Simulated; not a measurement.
# TiAl: a line through a two-coordinate scan

How does the energy of TiAl (P4/mmm, No. 123; 2 atoms in the cell) vary with amplitude of mode 4 (262 cm⁻¹), at amplitude of mode 6 (301 cm⁻¹) = −0.117 Å?

Program: an electronic-structure code. Level of theory: DFT PBE, scalar-relativistic, plane waves, PAW. These are calculated values, not measurements.

6 further runs of the same task are left out: 6 set aside as unsound or not needed.

## Step 1: The starting structure

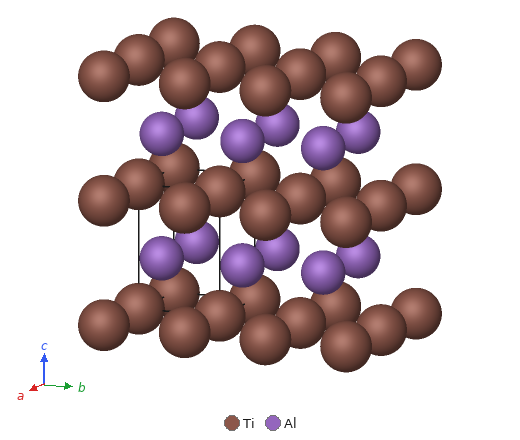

The starting structure, seen slightly off an axis (titanium brown, aluminium purple). 2×3×2 cells are drawn. Atoms on the faces are drawn again on the opposite ones.

Structure file:

```
Ti Al
1.0
     2.82200    0.00000    0.00000
     0.00000    2.82200    0.00000
     0.00000    0.00000    4.07684
Ti Al
1 1
Direct
  0.00000 0.00000 0.00000
  0.50000 0.50000 0.50000
```

This cell was relaxed beforehand with the same method: volume 16.23 Å³/atom, gap on the mesh none (metal).

## Step 2: Plan of the line

The energy is mapped over two normal modes frozen in (zone-centre modes of the cell shown).

The axes are (1) amplitude of mode 4 (262 cm⁻¹), largest displacement: 11 values from −0.168 Å; (2) amplitude of mode 6 (301 cm⁻¹), largest displacement: 11 values from −0.146 Å.

Nothing else is relaxed (the cell and all other modes fixed). Energies count from the relaxed high-symmetry cell. Points are written as (first, second).

The modes come from a phonon run on the reference cell, made beforehand.

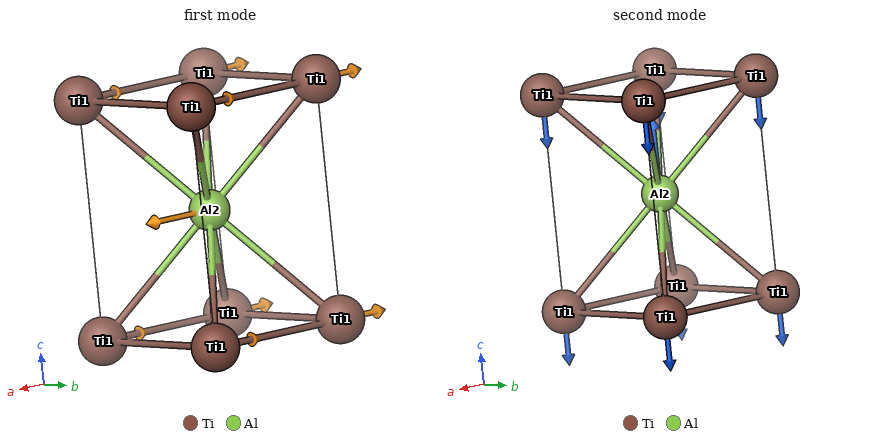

The reference structure; its two panels give the patterns of the first and the second mode as arrows.

Displacement patterns for an amplitude of 1 (Å):

```csv
atom,x1,y1,z1,x2,y2,z2
Ti1,-0.564,0.000,0.000,0.000,0.000,-0.564
Al2,1.000,0.000,0.000,0.000,0.000,1.000
```

## Step 3: The run at (−0.168 Å, −0.117 Å)

input.yaml reads:

```yaml
crystal:
  lattice:
    - [2.8220029273, 0.0, 0.0]
    - [0.0, 2.8220029273, 0.0]
    - [0.0, 0.0, 4.07684145]
  atoms:
    - { symbol: Ti, position: [0.0335569377, 0.0, 0.0161491445] }
    - { symbol: Al, position: [0.4404678151, 0.5, 0.4713503698] }
basis:
  ecutwfc: 520.0
kpoints:
  mp_grid: { grid: [16, 16, 12] }
hamiltonian:
  xc: pbe
scf:
  occupations: { method: gaussian, width: 0.15 }
output:
  forces: true
  stress: true
  eigenvalues: true
```

Command:

```sh
dft run input.yaml --threads 1 --pin off --max-ram 2048MiB --backend cpu --events-out ev --progress --plain --runs-dir out
```

Output, shortened:

```text
Warning: RAYON_NUM_THREADS=1 ignored (pool sized by the plan → 1); use --threads N
[...]
Pseudopotentials: kind: paw
Pseudopotential: Ti, paw, valence charge 12, recommended cutoff 420 eV (normal), Ti.paw
Pseudopotential: Al, paw, valence charge 3, recommended cutoff 420 eV (normal), Al.paw
Functional definition: PBE
[...]
Crystal: 2 atoms, lattice volume = 32.467 Å³
Basis set: ecut = 520 eV, 879 PW (Γ), exchange–correlation on 48×48×64 points (8 copies of the dense FFT grid, shifted against one another)
Bands: 12, of which v1, the nominal top of the filled ones, is band 8 counted from 1 (7 counted from 0)
Symmetry: 2 space group operations
Space group: Pm (ITA 6), of the structure as read, at distance tolerance 3.2e-5 Å
k-points: 882 of 3072 (time reversal used)
[...]
SCF iter   1: F=—  HF=-3037.734878 eV  |F-HF|=—  |Δ(HF+E_count)|=         —  Δρ=3.24e-3  dr2=3.64e-3  ethr=1.77e-3  ⟨swp⟩=4.9  Hψ=52835  notcnv=0
[...]
SCF iter   6: F=-3037.734276 eV  HF=-3037.734276 eV  |F-HF|=8.76e-9  |Δ(HF+E_count)|=   4.01e-8  Δρ=7.14e-6  dr2=1.71e-8  ethr=6.67e-10  ⟨swp⟩=4.5  Hψ=36994  notcnv=0
[...]
SCF converged after 6 iterations
Free energy (F): -3037.734276 eV
[...]
E sigma→0 (E₀):  -3037.723936 eV
Entropy (-TS):   -0.020679 eV (-10.339 meV/atom)
Fermi energy:    10.943419 eV
[...]
--- Forces (eV/Å), atoms counted from 1 ---
  atom   1  Ti    -1.20202068     0.00000000    -1.23086148
  atom   2  Al     1.20201623     0.00000000     1.23092262
[...]
--- Stress (GPa, compression-positive) ---
        1.636288       0.000000       3.833967
        0.000000       2.971758       0.000000
        3.833964       0.000000       5.209534
  P = ⅓ Tr σ = 3.2725 GPa (32.725 kbar)
--- Band table (eV; the first three rows and the last of 882) ---
  k-point 0: bands = ["-45.6063", "-22.0110", "-21.5799", "-21.5790", "1.9499", "8.9963", "10.0793", "10.6957", "13.0710", "13.1645", "14.2677", "16.9858"]
[...]
```

Wall time 9.8 s (1 thread of AMD EPYC 9R45 (Zen 5), shared host); peak memory 0.88 GiB.

On the map this point reads 258 meV.

## Step 4: The run at (−0.134 Å, −0.117 Å)

Changes to input.yaml since step 3:

```diff
@@ -6,4 +6,4 @@
   atoms:
-    - { symbol: Ti, position: [0.0335569377, 0.0, 0.0161491445] }
-    - { symbol: Al, position: [0.4404678151, 0.5, 0.4713503698] }
+    - { symbol: Ti, position: [0.0268455501, 0.0, 0.0161491445] }
+    - { symbol: Al, position: [0.4523742521, 0.5, 0.4713503698] }
 basis:
@@ -20 +20,5 @@
   eigenvalues: true
+  write_density: true
+  write_potential: true
+  elf: true
+  volumetric_format: npy
```

Command:

```sh
dft run input.yaml --threads 1 --pin off --max-ram 2048MiB --backend cpu --events-out ev --progress --plain --runs-dir out
```

Output, shortened:

```text
Warning: RAYON_NUM_THREADS=1 ignored (pool sized by the plan → 1); use --threads N
[...]
Pseudopotentials: kind: paw
Pseudopotential: Ti, paw, valence charge 12, recommended cutoff 420 eV (normal), Ti.paw
Pseudopotential: Al, paw, valence charge 3, recommended cutoff 420 eV (normal), Al.paw
Functional definition: PBE
[...]
Crystal: 2 atoms, lattice volume = 32.467 Å³
Basis set: ecut = 520 eV, 879 PW (Γ), exchange–correlation on 48×48×64 points (8 copies of the dense FFT grid, shifted against one another)
Bands: 12, of which v1, the nominal top of the filled ones, is band 8 counted from 1 (7 counted from 0)
Symmetry: 2 space group operations
Space group: Pm (ITA 6), of the structure as read, at distance tolerance 3.2e-5 Å
k-points: 882 of 3072 (time reversal used)
[...]
SCF iter   1: F=—  HF=-3037.792039 eV  |F-HF|=—  |Δ(HF+E_count)|=         —  Δρ=3.26e-3  dr2=3.58e-3  ethr=1.77e-3  ⟨swp⟩=4.9  Hψ=52846  notcnv=0
[...]
SCF iter   6: F=-3037.791501 eV  HF=-3037.791501 eV  |F-HF|=8.78e-9  |Δ(HF+E_count)|=   5.73e-8  Δρ=7.00e-6  dr2=1.71e-8  ethr=6.67e-10  ⟨swp⟩=8.1  Hψ=61795  notcnv=0
[...]
SCF converged after 6 iterations
Free energy (F): -3037.791501 eV
[...]
E sigma→0 (E₀):  -3037.781261 eV
Entropy (-TS):   -0.020480 eV (-10.240 meV/atom)
Fermi energy:    10.953046 eV
[...]
--- Forces (eV/Å), atoms counted from 1 ---
  atom   1  Ti    -0.97464392     0.00000000    -1.17729697
  atom   2  Al     0.97464245     0.00000000     1.17735823
[...]
--- Stress (GPa, compression-positive) ---
        1.613732       0.000000       3.102581
        0.000000       2.452278       0.000000
        3.102579       0.000000       3.922869
  P = ⅓ Tr σ = 2.6630 GPa (26.630 kbar)
--- Band table (eV; the first three rows and the last of 882) ---
  k-point 0: bands = ["-45.6097", "-22.0133", "-21.5815", "-21.5808", "1.9490", "9.0001", "10.0849", "10.7000", "13.0856", "13.1469", "14.2672", "17.0115"]
[...]
```

Wall time 13 s (1 thread of AMD EPYC 9R45 (Zen 5), shared host); peak memory 0.87 GiB.

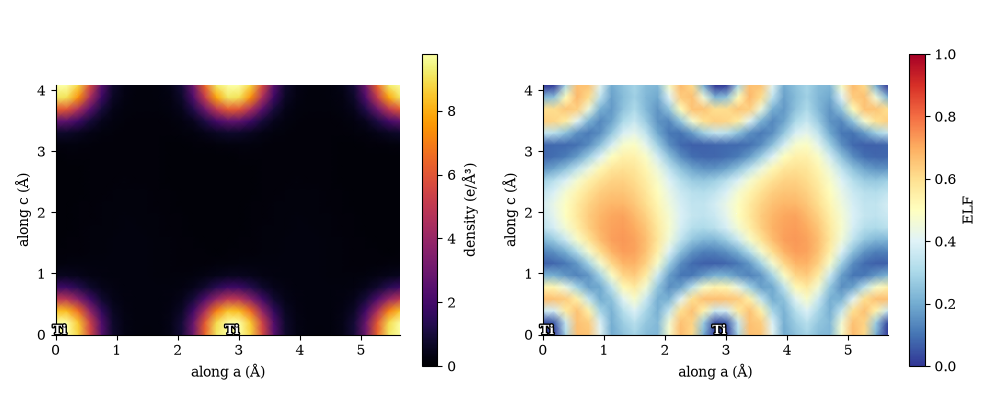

Density (left) and ELF (right) in a lattice plane of the grid's cell (edges 2.82 and 4.08 Å, at 0.000 of the third edge), which holds Ti. Only atoms in the plane are labelled. Both are smooth fields of the valence electrons: close to the nuclei they are not physical.

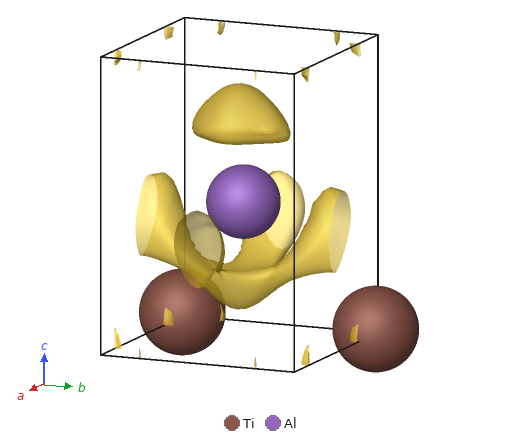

Surface of ELF = 0.68, drawn in one cell.

The highest ELF values outside the cores: 0.78 beside Al, off the lines to its neighbours, 1.2 Å from Al; 0.74 on the Al–Al line, 1.3 Å from Al.

That is 201 meV from the zero.

## Step 5: Grid point (−0.101 Å, −0.117 Å)

input.yaml reads:

```yaml
crystal:
  lattice:
    - [2.8220029273, 0.0, 0.0]
    - [0.0, 2.8220029273, 0.0]
    - [0.0, 0.0, 4.07684145]
  atoms:
    - { symbol: Ti, position: [0.0201341626, 0.0, 0.0161491445] }
    - { symbol: Al, position: [0.4642806891, 0.5, 0.4713503698] }
basis:
  ecutwfc: 520.0
kpoints:
  mp_grid: { grid: [16, 16, 12] }
hamiltonian:
  xc: pbe
scf:
  occupations: { method: gaussian, width: 0.15 }
output:
  forces: true
  stress: true
  eigenvalues: true
```

Command:

```sh
dft run input.yaml --threads 1 --pin off --max-ram 2048MiB --backend cpu --events-out ev --progress --plain --runs-dir out
```

Output, shortened:

```text
Warning: RAYON_NUM_THREADS=1 ignored (pool sized by the plan → 1); use --threads N
[...]
Pseudopotentials: kind: paw
Pseudopotential: Ti, paw, valence charge 12, recommended cutoff 420 eV (normal), Ti.paw
Pseudopotential: Al, paw, valence charge 3, recommended cutoff 420 eV (normal), Al.paw
Functional definition: PBE
[...]
Crystal: 2 atoms, lattice volume = 32.467 Å³
Basis set: ecut = 520 eV, 879 PW (Γ), exchange–correlation on 48×48×64 points (8 copies of the dense FFT grid, shifted against one another)
Bands: 12, of which v1, the nominal top of the filled ones, is band 8 counted from 1 (7 counted from 0)
Symmetry: 2 space group operations
Space group: Pm (ITA 6), of the structure as read, at distance tolerance 3.2e-5 Å
k-points: 882 of 3072 (time reversal used)
[...]
SCF iter   1: F=—  HF=-3037.837028 eV  |F-HF|=—  |Δ(HF+E_count)|=         —  Δρ=3.29e-3  dr2=3.52e-3  ethr=1.77e-3  ⟨swp⟩=4.9  Hψ=52843  notcnv=0
[...]
SCF iter   6: F=-3037.836535 eV  HF=-3037.836535 eV  |F-HF|=8.52e-9  |Δ(HF+E_count)|=   6.95e-8  Δρ=6.86e-6  dr2=1.67e-8  ethr=6.67e-10  ⟨swp⟩=5.1  Hψ=45134  notcnv=0
[...]
SCF converged after 6 iterations
Free energy (F): -3037.836535 eV
[...]
E sigma→0 (E₀):  -3037.826358 eV
Entropy (-TS):   -0.020355 eV (-10.177 meV/atom)
Fermi energy:    10.960880 eV
[...]
--- Forces (eV/Å), atoms counted from 1 ---
  atom   1  Ti    -0.73837961     0.00000000    -1.13556388
  atom   2  Al     0.73837989     0.00000000     1.13562768
[...]
--- Stress (GPa, compression-positive) ---
        1.580871       0.000000       2.346928
        0.000000       2.045346       0.000000
        2.346927       0.000000       2.911535
  P = ⅓ Tr σ = 2.1793 GPa (21.793 kbar)
--- Band table (eV; the first three rows and the last of 882) ---
  k-point 0: bands = ["-45.6124", "-22.0153", "-21.5827", "-21.5823", "1.9482", "9.0032", "10.0895", "10.7039", "13.0970", "13.1322", "14.2669", "17.0330"]
[...]
```

Run time: 10 s. Hardware: 1 thread of AMD EPYC 9R45 (Zen 5), shared host; peak memory 0.88 GiB.

Energy on the map's scale: 156 meV.

## Step 6: Grid point (−0.034 Å, −0.117 Å)

Changes to input.yaml since step 5:

```diff
@@ -6,4 +6,4 @@
   atoms:
-    - { symbol: Ti, position: [0.0201341626, 0.0, 0.0161491445] }
-    - { symbol: Al, position: [0.4642806891, 0.5, 0.4713503698] }
+    - { symbol: Ti, position: [0.0067113875, 0.0, 0.0161491445] }
+    - { symbol: Al, position: [0.488093563, 0.5, 0.4713503698] }
 basis:
```

Command:

```sh
dft run input.yaml --threads 1 --pin off --max-ram 2048MiB --backend cpu --events-out ev --progress --plain --runs-dir out
```

Output, shortened:

```text
Warning: RAYON_NUM_THREADS=1 ignored (pool sized by the plan → 1); use --threads N
[...]
Pseudopotentials: kind: paw
Pseudopotential: Ti, paw, valence charge 12, recommended cutoff 420 eV (normal), Ti.paw
Pseudopotential: Al, paw, valence charge 3, recommended cutoff 420 eV (normal), Al.paw
Functional definition: PBE
[...]
Crystal: 2 atoms, lattice volume = 32.467 Å³
Basis set: ecut = 520 eV, 879 PW (Γ), exchange–correlation on 48×48×64 points (8 copies of the dense FFT grid, shifted against one another)
Bands: 12, of which v1, the nominal top of the filled ones, is band 8 counted from 1 (7 counted from 0)
Symmetry: 2 space group operations
Space group: Pm (ITA 6), of the structure as read, at distance tolerance 3.2e-5 Å
k-points: 882 of 3072 (time reversal used)
[...]
SCF iter   1: F=—  HF=-3037.889003 eV  |F-HF|=—  |Δ(HF+E_count)|=         —  Δρ=3.36e-3  dr2=3.50e-3  ethr=1.77e-3  ⟨swp⟩=4.9  Hψ=52838  notcnv=0
[...]
SCF iter   6: F=-3037.888552 eV  HF=-3037.888552 eV  |F-HF|=7.86e-9  |Δ(HF+E_count)|=   7.73e-8  Δρ=6.63e-6  dr2=1.59e-8  ethr=6.67e-10  ⟨swp⟩=5.1  Hψ=45645  notcnv=0
[...]
SCF converged after 6 iterations
Free energy (F): -3037.888552 eV
[...]
E sigma→0 (E₀):  -3037.878431 eV
Entropy (-TS):   -0.020244 eV (-10.122 meV/atom)
Fermi energy:    10.970235 eV
[...]
--- Forces (eV/Å), atoms counted from 1 ---
  atom   1  Ti    -0.24888880     0.00000000    -1.08797371
  atom   2  Al     0.24888926     0.00000000     1.08803647
[...]
--- Stress (GPa, compression-positive) ---
        1.526641       0.000000       0.789651
        0.000000       1.577332       0.000000
        0.789650       0.000000       1.744703
  P = ⅓ Tr σ = 1.6162 GPa (16.162 kbar)
--- Band table (eV; the first three rows and the last of 882) ---
  k-point 0: bands = ["-45.6157", "-22.0176", "-21.5842", "-21.5842", "1.9473", "9.0067", "10.0948", "10.7088", "13.1102", "13.1142", "14.2664", "17.0593"]
[...]
```

Wall time 11 s (1 thread of AMD EPYC 9R45 (Zen 5), shared host); peak memory 0.88 GiB.

Energy on the map's scale: 104 meV.

## Step 7: Grid point (0.000 Å, −0.117 Å)

Changes to input.yaml since step 6:

```diff
@@ -6,4 +6,4 @@
   atoms:
-    - { symbol: Ti, position: [0.0067113875, 0.0, 0.0161491445] }
-    - { symbol: Al, position: [0.488093563, 0.5, 0.4713503698] }
+    - { symbol: Ti, position: [0.0, 0.0, 0.0161491445] }
+    - { symbol: Al, position: [0.5, 0.5, 0.4713503698] }
 basis:
```

Command:

```sh
dft run input.yaml --threads 1 --pin off --max-ram 2048MiB --backend cpu --events-out ev --progress --plain --runs-dir out
```

Output, shortened:

```text
Warning: RAYON_NUM_THREADS=1 ignored (pool sized by the plan → 1); use --threads N
[...]
Pseudopotentials: kind: paw
Pseudopotential: Ti, paw, valence charge 12, recommended cutoff 420 eV (normal), Ti.paw
Pseudopotential: Al, paw, valence charge 3, recommended cutoff 420 eV (normal), Al.paw
Functional definition: PBE
[...]
Crystal: 2 atoms, lattice volume = 32.467 Å³
Basis set: ecut = 520 eV, 879 PW (Γ), exchange–correlation on 48×48×64 points (8 copies of the dense FFT grid, shifted against one another)
Bands: 12, of which v1, the nominal top of the filled ones, is band 8 counted from 1 (7 counted from 0)
Symmetry: 8 space group operations
Space group: P4mm (ITA 99), of the structure as read, at distance tolerance 3.2e-5 Å
k-points: 315 of 3072 (time reversal used)
[...]
SCF iter   1: F=—  HF=-3037.895531 eV  |F-HF|=—  |Δ(HF+E_count)|=         —  Δρ=3.37e-3  dr2=3.50e-3  ethr=1.77e-3  ⟨swp⟩=4.9  Hψ=18888  notcnv=0
[...]
SCF iter   6: F=-3037.895095 eV  HF=-3037.895095 eV  |F-HF|=7.70e-9  |Δ(HF+E_count)|=   7.77e-8  Δρ=6.50e-6  dr2=1.55e-8  ethr=6.67e-10  ⟨swp⟩=5.1  Hψ=16315  notcnv=0
[...]
SCF converged after 6 iterations
Free energy (F): -3037.895095 eV
[...]
E sigma→0 (E₀):  -3037.884980 eV
Entropy (-TS):   -0.020231 eV (-10.116 meV/atom)
Fermi energy:    10.971435 eV
[...]
--- Forces (eV/Å), atoms counted from 1 ---
  atom   1  Ti     0.00000000     0.00000000    -1.08204884
  atom   2  Al    -0.00000000     0.00000000     1.08211074
[...]
--- Stress (GPa, compression-positive) ---
        1.518611       0.000000      -0.000000
        0.000000       1.518611       0.000000
       -0.000000       0.000000       1.598023
  P = ⅓ Tr σ = 1.5451 GPa (15.451 kbar)
--- Band table (eV; the first three rows and the last of 315) ---
  k-point 0: bands = ["-45.6161", "-22.0179", "-21.5844", "-21.5844", "1.9472", "9.0071", "10.0955", "10.7095", "13.1118", "13.1118", "14.2663", "17.0627"]
[...]
```

Run time: 3.5 s. Hardware: 1 thread of AMD EPYC 9R45 (Zen 5), shared host; peak memory 0.55 GiB.

Energy on the map's scale: 97 meV.

## Step 8: What came out

| amplitude of mode 4 (262 cm⁻¹), largest displacement (Å) | step | energy (meV) | slope (meV per Å) | pressure (GPa) | largest force on an atom (eV/Å) |
| --- | --- | --- | --- | --- | --- |
| −0.168 | 3 | 258 | −1880 | 3.27 | 1.72 |
| −0.134 | 4 | 201 | −1524 | 2.66 | 1.53 |
| −0.101 | 5 | 156 | −1155 | 2.18 | 1.35 |
| −0.067 | – | 123 | −775 | 1.83 | 1.21 |
| −0.034 | 6 | 104 | −389 | 1.62 | 1.12 |
| 0.000 | 7 | 97 | 0 | 1.54 | 1.08 |
| 0.034 | – | 104 | 389 | 1.62 | 1.12 |
| 0.067 | – | 123 | 775 | 1.83 | 1.21 |
| 0.101 | – | 156 | 1155 | 2.18 | 1.35 |
| 0.134 | – | 201 | 1524 | 2.66 | 1.53 |
| 0.168 | – | 258 | 1880 | 3.27 | 1.72 |

Energies count from the relaxed high-symmetry cell. Rows without a step come from runs not printed here or follow by symmetry. Slopes come from the forces (and the stress, where the cell changes), not from differences of energies.

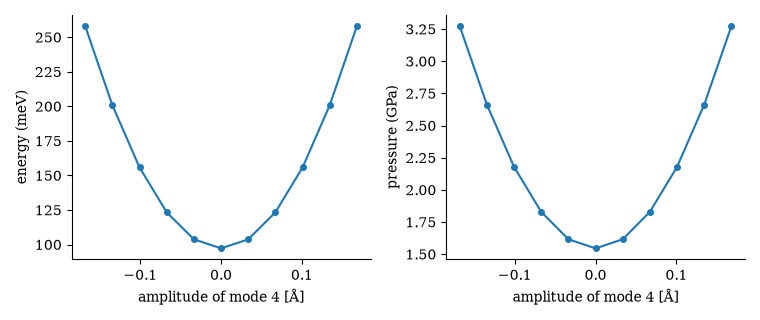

Energy and pressure along the line.

**Reading.** The lowest point of the line is at 0.000 Å, 97 meV from the zero. A fit to energies and slopes at the lowest point and its two neighbours puts the minimum at 0.0000 Å, with a curvature of about 12000 meV per Å². The highest point computed, at −0.168 Å, lies 161 meV above the lowest. This is one cut through a surface in two coordinates; the map's lowest point lies off it. A rigid map gives upper bounds: relaxing the other coordinates can only lower a point.
